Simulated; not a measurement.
# Angle-resolved view of monolayer ZrS3, part 2 of 3

How far below the vacuum do the levels of monolayer ZrS3 lie, and where along the normal do they sit?

DFT, PBEsol, plane-wave PAW, default files, scalar-relativistic.

So far: The starting structure; Relaxation.

### 2. Relaxation (continued)

Step by step:

| step | energy less that of the first step (eV) | largest force component (eV/Å) | pressure (GPa) | volume (Å³) |
| --- | --- | --- | --- | --- |
| 1 | 0.0000 | 0.2665 | -1.70 | 395.44 |
| 2 | 0.1805 | 0.7821 | 2.31 | 369.43 |
| 3 | -0.1554 | 0.0812 | -0.23 | 377.36 |
| 4 | -0.1607 | 0.0470 | 0.06 | 375.02 |
| 5 | -0.1610 | 0.0039 | 0.00 | 375.16 |
| 6* | -0.1603 | 0.0039 | 0.00 | 375.16 |

Relaxation steps marked * repeat the geometry before them on a plane-wave basis chosen anew for their cell, so energy and pressure can jump there. Relaxation step 2 was tried and not accepted.

Forces are held to the 4 operations that the run works with; a distortion that breaks them can't arise in this run.

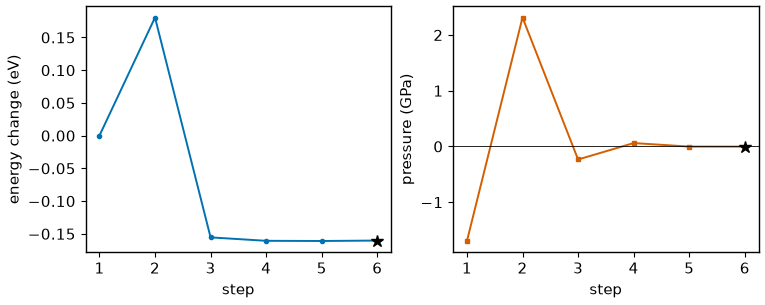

Energy and pressure along the relaxation. Stars mark steps on a basis chosen anew.

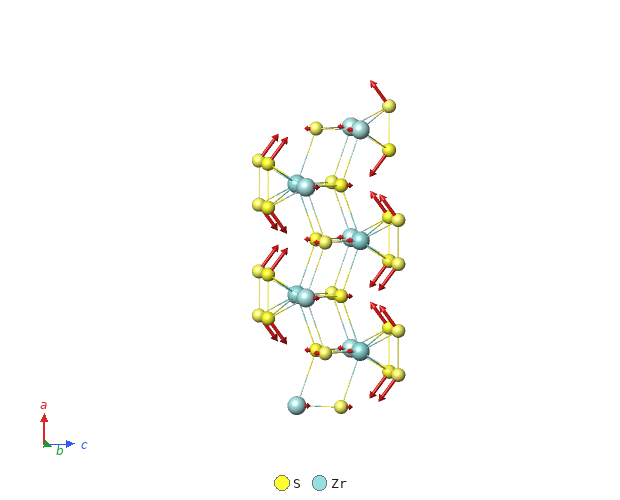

Displacements in the relaxation, exaggerated, measured against the changing cell; the longest in the cell stands for 0.05 Å. 2×1×1 cells are drawn. Some periodic images of atoms are drawn too.

| cell as run | before | after | change |
| --- | --- | --- | --- |
| a (Å) | 5.178 | 5.025 | -3.0 % |
| b (Å) | 3.652 | 3.570 | -2.2 % |

The atoms that moved most (Å, along periodic axes as changes of fractional coordinates times the final cell, across vacuum about the mean position):

| atom | dx | dy | dz | length |
| --- | --- | --- | --- | --- |
| S8 | 0.042 | 0.000 | 0.031 | 0.052 |
| S1 | -0.042 | 0.000 | -0.031 | 0.052 |
| S7 | -0.041 | 0.000 | 0.029 | 0.050 |
| S2 | 0.041 | 0.000 | -0.029 | 0.050 |
| Zr3 | 0.000 | 0.000 | -0.012 | 0.012 |
| Zr6 | 0.000 | 0.000 | 0.012 | 0.012 |
| S5 | 0.000 | 0.000 | -0.012 | 0.012 |
| S4 | 0.000 | 0.000 | 0.012 | 0.012 |

A gap read on the k-mesh alone can miss the band edges.

Numbers from this step:

```
free energy                                                         : -13578.9372 eV
Fermi energy                                                        : 0.4870 eV
symmetry operations                                                 : 4
pressure                                                            : -0.003005 GPa
gap on the k-mesh                                                   : 0.9183 eV
ionisation potential, upper face                                    : 5.882 eV
upper vacuum level less the lowest empty level (Kohn–Sham affinity) : 4.964 eV
ionisation potential, lower face                                    : 5.882 eV
```

The relaxation ends with a largest force component of 0.0039 eV/Å.

### 3. Bands by layer

The main run: bands along the zone's path, the projected DOS and the planar potential.

The input, input.yaml:

```yaml
crystal:
  lattice:
    - [5.0251142762, 0.0, 0.0]
    - [0.0, 3.5700927453, 0.0]
    - [0.0, 0.0, 20.9120110882]
  atoms:
    - { symbol: S, position: [0.9282913805, 0.25, 0.6398653991] }
    - { symbol: S, position: [0.3424196912, 0.25, 0.639821199] }
    - { symbol: Zr, position: [0.1352709783, 0.75, 0.5656226167] }
    - { symbol: S, position: [0.6352797981, 0.75, 0.5235928288] }
    - { symbol: S, position: [0.1352674129, 0.25, 0.4764071712] }
    - { symbol: Zr, position: [0.6352762327, 0.25, 0.4343773833] }
    - { symbol: S, position: [0.4281275198, 0.75, 0.360178801] }
    - { symbol: S, position: [0.8422558305, 0.75, 0.3601346009] }
kpoints:
  mp_grid: { grid: [6, 8, 1] }
scf:
  occupations: { method: fermi_dirac, width: 0.02 }
  n_extra_bands: 8
hamiltonian:
  xc: pbesol
  pseudopotentials: { kind: paw }
output:
  forces: true
  write_potential: true
  volumetric_format: []
  efg: { contact_densities: true }
  dos:
    projected: true
    de: 0.05
    e_range: [-30, 12]
    method: { smearing: { sigma: 0.12, scheme: gaussian } }
  eigenstates:
    kpoints:
      - [0.5, 0.0, 0.0]
      - [0.45, 0.0, 0.0]
      - [0.4, 0.0, 0.0]
      - [0.35, 0.0, 0.0]
      - [0.3, 0.0, 0.0]
      - [0.25, 0.0, 0.0]
      # [... 40 more points ...]
      - [0.5, 0.07142857, 0.0]
      - [0.5, 0.03571429, 0.0]
    e_range: [-8.0, 6.0]
    unfold:
      supercell_matrix: [[1, 0, 0], [0, 1, 0], [0, 0, 1]]
      layers:
        axis: 3
        edges: [0.167368, 0.429323, 0.570677, 0.571155, 0.832632]
```

Command:

```console
> dft run input.yaml --threads 2 --pin off --max-ram 4096MiB --backend cpu --events-out ev --progress --plain --runs-dir out
```

Numbers of over 12 decimals in the logs are rounded to 6 here.

What it wrote:

```text
[...]
Zr: output.efg is read without spin–orbit coupling, which moves field gradients at and beside such atoms by some per cent and up to a factor of two; PAW files take it under magnetization.noncollinear and magnetization.spin_orbit
[...]
Crystal: 8 atoms, lattice volume = 375.164 Å³
Basis set: ecut = 420 eV, 7303 PW (Γ), exchange–correlation on 72×48×288 points (8 copies of the dense FFT grid, shifted against one another)
Bands: 38, of which v1, the nominal top of the filled ones, is band 30 counted from 1 (29 counted from 0)
Symmetry: 4 space group operations
[...]
k-points: 20 of 48
[...]
SCF iter   1: F=—  HF=-13576.930477 eV  |F-HF|=—  |Δ(HF+E_count)|=         —  Δρ=4.52e-3  dr2=2.41e-1  ethr=1.77e-3  ⟨swp⟩=8.6  Hψ=3881  notcnv=0  defer=1
[...]
SCF iter   8: F=-13576.903304 eV  HF=-13576.903304 eV  |F-HF|=1.68e-8  |Δ(HF+E_count)|=   2.52e-7  Δρ=2.23e-6  dr2=2.85e-8  ethr=1.67e-10  ⟨swp⟩=18.4  Hψ=6388  notcnv=0
SCF 1 converged in 8 iterations: F = -13576.903304 eV  dr2 = 2.85e-8
[...]
NSCF: frozen V_eff on 48 k-points
[...]
SCF converged after 8 iterations
Free energy (F): -13576.903304 eV
[...]
Internal energy: -13576.903304 eV  (E = F + TS)
E sigma→0 (E₀):  -13576.903304 eV
Fermi energy:    0.494961 eV
[...]
--- Forces (eV/Å), atoms counted from 1 ---
  atom   1  S     -0.03144605     0.00000000     0.08102723
  atom   2  S      0.03129167     0.00000000     0.08175863
  atom   3  Zr     0.00019125     0.00000000     0.05649961
  atom   4  S     -0.00006881     0.00000000     0.01920526
  atom   5  S      0.00006881     0.00000000    -0.01920526
  atom   6  Zr    -0.00019125     0.00000000    -0.05649961
  atom   7  S     -0.03129167     0.00000000    -0.08175863
  atom   8  S      0.03144605     0.00000000    -0.08102723
  max |Σ_I F_I| component: 1.39e-17 eV/Å
--- PAW observables at the nuclei: V_zz in 10²¹ V/m², potentials from the cell's mean, atoms counted from 1 ---
  atom   1  S  V_zz =   +22.417294   η = 0.0964   by run symmetry: allowed
            electrostatic potential = -1625.396308 V   contact ρ = 19705.248300 e/Å³
  atom   2  S  V_zz =   +22.413805   η = 0.0964   by run symmetry: allowed
            electrostatic potential = -1625.396192 V   contact ρ = 19705.245714 e/Å³
  atom   3  Zr V_zz =    -1.728277   η = 0.4611   by run symmetry: allowed
            electrostatic potential = -5913.276970 V   contact ρ = 489709.404681 e/Å³
  atom   4  S  V_zz =    -1.599816   η = 0.6583   by run symmetry: allowed
            electrostatic potential = -1626.422436 V   contact ρ = 19698.562256 e/Å³
  atom   5  S  V_zz =    -1.599816   η = 0.6583   by run symmetry: allowed
            electrostatic potential = -1626.422436 V   contact ρ = 19698.562256 e/Å³
  atom   6  Zr V_zz =    -1.728277   η = 0.4611   by run symmetry: allowed
            electrostatic potential = -5913.276970 V   contact ρ = 489709.404681 e/Å³
  atom   7  S  V_zz =   +22.413805   η = 0.0964   by run symmetry: allowed
            electrostatic potential = -1625.396192 V   contact ρ = 19705.245714 e/Å³
  atom   8  S  V_zz =   +22.417294   η = 0.0964   by run symmetry: allowed
            electrostatic potential = -1625.396308 V   contact ρ = 19705.248300 e/Å³
--- Band table (eV; the first three rows and the last of 20) ---
  k-point 0: bands = [... 26 lower, -0.4051, -0.3449, -0.1306, -0.0562, 0.9380, 1.5286, 3.5158, 3.5809, ... 4 higher]
  k-point 1: bands = [... 26 lower, -0.6858, -0.5385, -0.3782, -0.3294, 1.3984, 2.0156, 3.4711, 3.7347, ... 4 higher]
  k-point 2: bands = [... 26 lower, -1.1352, -1.0598, -0.6381, -0.5985, 2.2435, 2.6389, 3.6407, 3.7172, ... 4 higher]
  k-point 19: bands = [... 26 lower, -1.6201, -1.6201, -1.0705, -1.0705, 1.5438, 1.5438, 3.2657, 3.2657, ... 4 higher]
```

Run time: 31 s. Hardware: 2 threads of Arm Neoverse V1, shared host; peak memory 0.8 GiB; 60 s of CPU time.

Numbers from this step:

```
free energy                                                         : -13576.9033 eV
Fermi energy                                                        : 0.4950 eV
gap on the k-mesh                                                   : 0.9001 eV
zero of energy                                                      : valence-band maximum
share of occupied states in no projected shell                      : 0.0075 of the occupied states in the window
ionisation potential, upper face                                    : 5.867 eV
upper vacuum level less the lowest empty level (Kohn–Sham affinity) : 4.966 eV
ionisation potential, lower face                                    : 5.867 eV
```

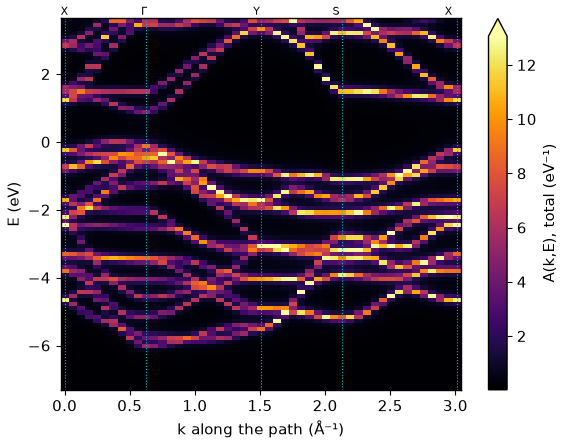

A(k,E), total over k along the path and E. Zero: valence-band maximum.

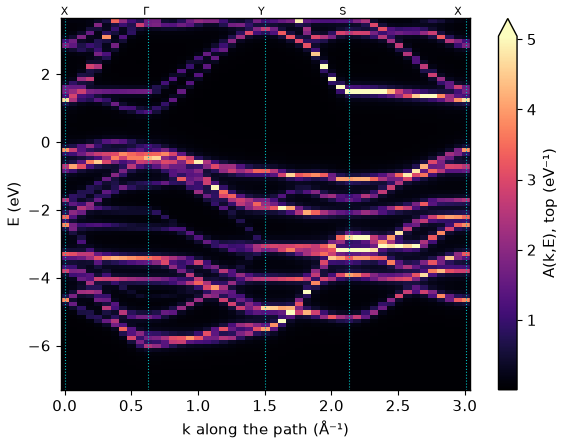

A(k,E), top over k along the path and E. Zero: valence-band maximum.

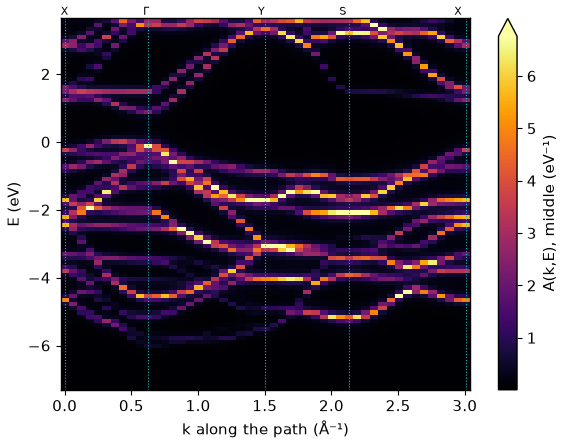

A(k,E), middle over k along the path and E. Zero: valence-band maximum.

Peaks of A(k,E) at the labelled points: for each region the eleven nearest the zero at most, each over 6 % of that point's highest, and the highest may be left out; weight and spread sum the levels within three half widths or 0.3 eV, so near peaks share levels. Peaks of the spectral function, the first 40 of 113 rows:

| point | weight on | E (eV) | A (1/eV) | weight near the peak | rms spread of levels (eV) |
| --- | --- | --- | --- | --- | --- |
| X | total | -3.76 | 12.92 | 2 | 0 |
| X | total | -3.34 | 12.98 | 2 | 0 |
| X | total | -2.44 | 13.16 | 4 | 0.13 |
| X | total | -2.18 | 13.25 | 4 | 0.13 |
| X | total | -1.74 | 12.68 | 2 | 0.001 |
| X | total | -0.78 | 12.63 | 2 | 0 |
| X | total | -0.26 | 12.48 | 2 | 0 |
| X | total | 1.26 | 13.14 | 4 | 0.146 |
| X | total | 1.54 | 12.68 | 4 | 0.146 |
| X | total | 2.88 | 12.34 | 2 | 0 |
| X | top | -3.76 | 4.042 | 0.624 | 0 |
| X | top | -3.34 | 4.956 | 0.767 | 0 |
| X | top | -2.44 | 3.765 | 1.123 | 0.13 |
| X | top | -2.18 | 3.648 | 1.123 | 0.13 |
| X | top | -1.74 | 2.932 | 0.459 | 0.001 |
| X | top | -0.78 | 4.714 | 0.748 | 0 |
| X | top | -0.26 | 4.267 | 0.683 | 0 |
| X | top | 1.26 | 5.174 | 1.379 | 0.144 |
| X | top | 1.54 | 3.748 | 1.379 | 0.144 |
| X | top | 2.88 | 3.358 | 0.544 | 0 |
| X | middle | -3.76 | 4.812 | 0.748 | 0 |
| X | middle | -3.34 | 3.064 | 0.465 | 0 |
| X | middle | -2.44 | 5.611 | 1.747 | 0.13 |
| X | middle | -2.18 | 5.919 | 1.747 | 0.13 |
| X | middle | -1.74 | 6.791 | 1.077 | 0.001 |
| X | middle | -0.78 | 3.189 | 0.501 | 0 |
| X | middle | -0.26 | 3.937 | 0.631 | 0 |
| X | middle | 1.26 | 2.766 | 1.232 | 0.137 |
| X | middle | 1.54 | 5.144 | 1.232 | 0.137 |
| X | middle | 2.88 | 5.592 | 0.907 | 0 |
| Γ | total | -3.46 | 9.548 | 2 | 0.03 |
| Γ | total | -2.52 | 6.453 | 1 | 0 |
| Γ | total | -2.02 | 6.514 | 1 | 0 |
| Γ | total | -1.26 | 6.485 | 1 | 0 |
| Γ | total | -0.64 | 8.006 | 4 | 0.095 |
| Γ | total | -0.5 | 10.4 | 4 | 0.095 |
| Γ | total | -0.44 | 11.68 | 5 | 0.156 |
| Γ | total | -0.16 | 9.242 | 4 | 0.145 |
| Γ | total | -0.1 | 9.044 | 3 | 0.122 |
| Γ | total | 0.9 | 6.473 | 1 | 0 |

The DOS has structure finer than the step of the table below, so its rows give means over 2.5 eV, whole bins alone (the curve runs from -28.6 to 3.28 eV). Peaks (eV: height): total -26.62: 27.7, -14.62: 8.83, -4.02: 10.5, -1.02: 10.5; S 3p -4.02: 8.39, -3.62: 6.21, -1.62: 5.52, -1.02: 8.34; S 3s -14.62: 6.61, -11.52: 4.40, -10.72: 4.00, -10.22: 3.73; Zr 4d -0.92: 1.99, 1.48: 1.69, 1.88: 1.75, 2.58: 2.19; Zr 5s -14.72: 0.696, -12.42: 0.355, -4.92: 0.503, -4.52: 0.253.

* holds the states left over by the projection beside any projected weight of its own. Table of DOS by E, zero at the valence-band maximum; means over each step; values in states/eV/cell:

| E (eV) | total | S 3p | S 3s | Zr 4d | Zr 5s | Zr 5p* | Zr 4p |
| --- | --- | --- | --- | --- | --- | --- | --- |
| -25.0 | 0.175 | 0.00254 | 5.7e-4 | 9.2e-5 | 7.7e-5 | 0 | 0.171 |
| -22.5 | 0 | 0 | 0 | 0 | 0 | 0 | 0 |
| -20.0 | 0 | 0 | 0 | 0 | 0 | 0 | 0 |
| -17.5 | 0 | 0 | 0 | 0 | 0 | 0 | 0 |
| -15.0 | 1.60 | 0.186 | 1.19 | 0.0760 | 0.117 | 0.0248 | 0 |
| -12.5 | 1.59 | 0.0446 | 1.27 | 0.149 | 0.101 | 0.0228 | 0 |
| -10.0 | 1.61 | 0.158 | 1.32 | 0.118 | 0.00101 | 0.00559 | 0 |
| -7.5 | 1.1e-4 | 8.9e-5 | 8.5e-6 | 9.6e-6 | 8.6e-7 | 1.2e-6 | 0 |
| -5.0 | 4.11 | 3.18 | 0.207 | 0.491 | 0.155 | 0.0791 | 0 |
| -2.5 | 5.73 | 4.46 | 0.147 | 0.980 | 0.0373 | 0.111 | 0 |
| 0.0 | 3.06 | 2.40 | 0.0338 | 0.557 | 0.0198 | 0.0505 | 0 |

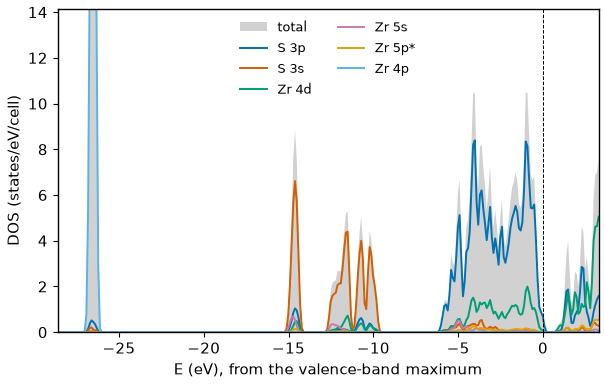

DOS, plotted against E. The peaks of deep states run off the scale.

Sums over each group's atoms; a table of it gives point samples, which can step over narrow peaks. Table of DOS of the group by E, zero at the valence-band maximum; 7 of 14 lines; values in states/eV:

| E (eV) | layer 1: S 3p | other layers: S 3p | layer 3: S 3p | inner group: S 3p | layer 2: Zr 4d | inner group: Zr 4d | layer 1: S 3s |
| --- | --- | --- | --- | --- | --- | --- | --- |
| -17.5 | 0 | 0 | 0 | 0 | 0 | 0 | 0 |
| -15.0 | 0.0686 | 0.0686 | 0.00184 | 0.00184 | 0.0138 | 0.0138 | 0.591 |
| -12.5 | 0.0187 | 0.0187 | 0.00867 | 0.00867 | 0.0304 | 0.0304 | 0.0498 |
| -10.0 | 0.0849 | 0.0849 | 0.00393 | 0.00393 | 0.0956 | 0.0956 | 1.22 |
| -7.5 | 0 | 0 | 0 | 0 | 0 | 0 | 0 |
| -5.0 | 1.67 | 1.67 | 0.585 | 0.585 | 0.268 | 0.268 | 0.137 |
| -2.5 | 0.766 | 0.766 | 1.08 | 1.08 | 0.350 | 0.350 | 0.0349 |
| 0.0 | 0.136 | 0.136 | 0.155 | 0.155 | 0.0411 | 0.0411 | 2.7e-4 |
| 2.5 | 0.711 | 0.711 | 0.103 | 0.103 | 0.712 | 0.712 | 0.0380 |

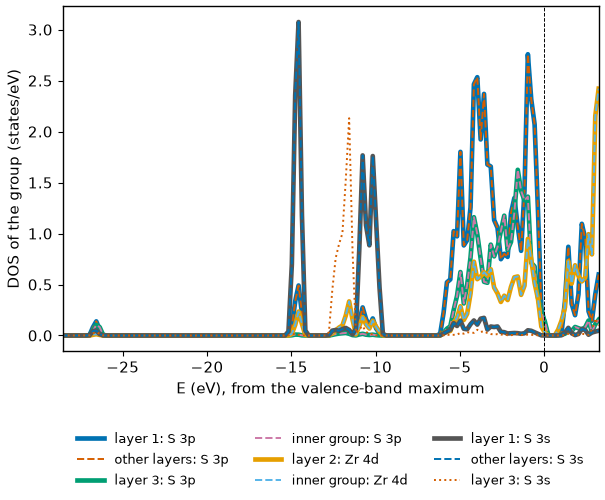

DOS of the group, plotted against E.

Simulated valence spectra by photon energy, shown to 13 eV, since a deeper line would dwarf them at some energies; the 100 % can be that line's tail at the edge; this run's widths, added to any smearing of the DOS itself: Gaussian 0.35 eV, Lorentzian 0.1 eV plus 0.08 an eV of depth. Table of intensity by binding energy, zero at the valence-band maximum; values in % of the maximum within 13 eV:

| binding energy (eV) | 100 eV | 900 eV | 1486.7 eV | 8047.8 eV |
| --- | --- | --- | --- | --- |
| -1 | 2.05 | 2.53 | 2.90 | 1.48 |
| 0 | 16.2 | 16.0 | 15.9 | 4.12 |
| 1 | 98.3 | 98.0 | 96.0 | 21.9 |
| 2 | 64.2 | 65.5 | 64.6 | 15.6 |
| 3 | 67.9 | 71.6 | 72.9 | 22.5 |
| 4 | 87.5 | 88.0 | 90.7 | 32.4 |
| 5 | 49.9 | 48.8 | 52.2 | 25.4 |
| 6 | 14.3 | 14.7 | 16.5 | 9.14 |
| 7 | 4.20 | 6.06 | 7.88 | 6.08 |
| 8 | 3.83 | 6.91 | 9.72 | 8.73 |
| 9 | 7.24 | 14.1 | 20.5 | 19.8 |
| 10 | 27.9 | 54.1 | 79.3 | 78.4 |
| 11 | 32.5 | 65.7 | 96.1 | 94.9 |
| 12 | 27.6 | 60.5 | 89.4 | 90.5 |

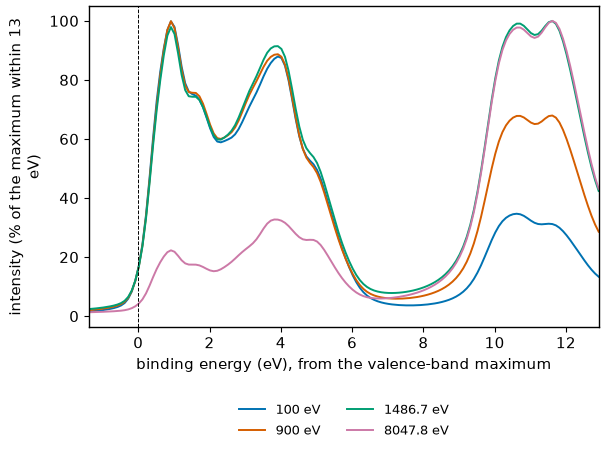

Intensity, plotted against binding energy.

Maxima picked by a test of local sharpness, so broad peaks and shoulders can be missing; peaks within 0.45 eV of a curve's cut are left out. Valence peaks, by row:

| photon energy (eV) | binding energy (eV) | height (% of the maximum within 13 eV) | main shell | its share (%) |
| --- | --- | --- | --- | --- |
| 100 | 26.54 | 12.96 | Zr 4p | 89.1 |
| 100 | 14.59 | 28.58 | S 3s | 85.59 |
| 100 | 10.59 | 34.69 | S 3s | 88.46 |
| 100 | 3.943 | 88.01 | S 3p | 92.28 |
| 100 | 0.9429 | 100 | S 3p | 96.51 |
| 900 | 26.54 | 210.1 | Zr 4p | 99.19 |
| 900 | 14.59 | 54.36 | S 3s | 86.64 |
| 900 | 11.59 | 68 | S 3s | 88.3 |
| 900 | 10.69 | 67.88 | S 3s | 88.61 |
| 900 | 3.893 | 88.75 | S 3p | 61.71 |
| 900 | 0.9429 | 100 | S 3p | 65.72 |
| 1487 | 26.54 | 347 | Zr 4p | 99.38 |
| 1487 | 14.64 | 80.01 | S 3s | 88.67 |
| 1487 | 11.59 | 100 | S 3s | 90.85 |
| 1487 | 10.69 | 99.16 | S 3s | 91.48 |
| 1487 | 3.893 | 91.52 | S 3p | 55.23 |
| 1487 | 0.9429 | 97.99 | S 3p | 61.92 |
| 8048 | 26.54 | 298.8 | Zr 4p | 99.43 |
| 8048 | 14.64 | 80.98 | S 3s | 91.29 |
| 8048 | 11.64 | 100 | S 3s | 95.05 |
| 8048 | 10.69 | 97.83 | S 3s | 96.76 |
| 8048 | 3.843 | 32.77 | S 3s | 51.66 |
| 8048 | 0.9429 | 22.32 | S 3p | 45.28 |

The planar mean, electrostatic potential oscillates, so the rows of the table below give means over windows of 2 Å about each position, cut where the curve ends. Its maxima inside the range that stand out by 2 % of the span (Å: eV): 8.4: -3.07, 10.2: -4.52, 10.7: -4.52, 12.5: -3.07. Its minima: 7.7: -7.51, 9.3: -8.30, 10.5: -4.85, 11.6: -8.30, 13.2: -7.51.

From the valence-band maximum. Planar mean, electrostatic potential against z; means over each step:

| z (Å) | planar mean, electrostatic potential (eV) |
| --- | --- |
| 0 | 5.87 |
| 2 | 5.87 |
| 4 | 5.86 |
| 6 | 4.39 |
| 8 | -5.52 |
| 10 | -5.98 |
| 12 | -6.00 |
| 14 | -1.15 |
| 16 | 5.82 |
| 18 | 5.87 |
| 20 | 5.87 |

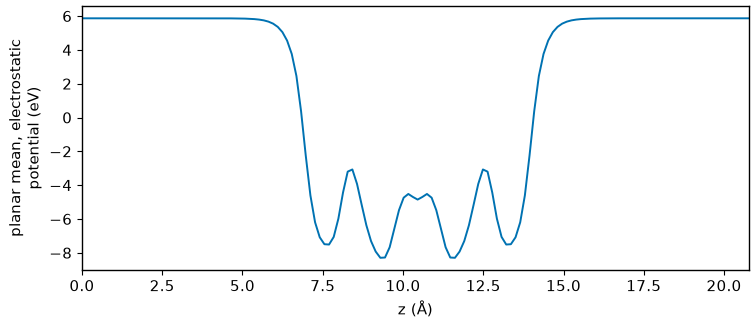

Planar mean, electrostatic potential, plotted against z.

(Part 2 of 3 ends here.)

[Logs are printed without paths, hosts, clocks, repeated set-up lines and the standing remarks that a program may print on its own settings, such as how far it seeks lower states.]

[Hosts, paths, dates, database ids (printed as entryN), source tags and the programs' standing remarks are cut or masked in the printed files.]

[Maps of the electrostatic potential energy from the program leave out the sawtooth potential of an applied field or a dipole correction, so their vacuum need not be flat; work functions include it.]
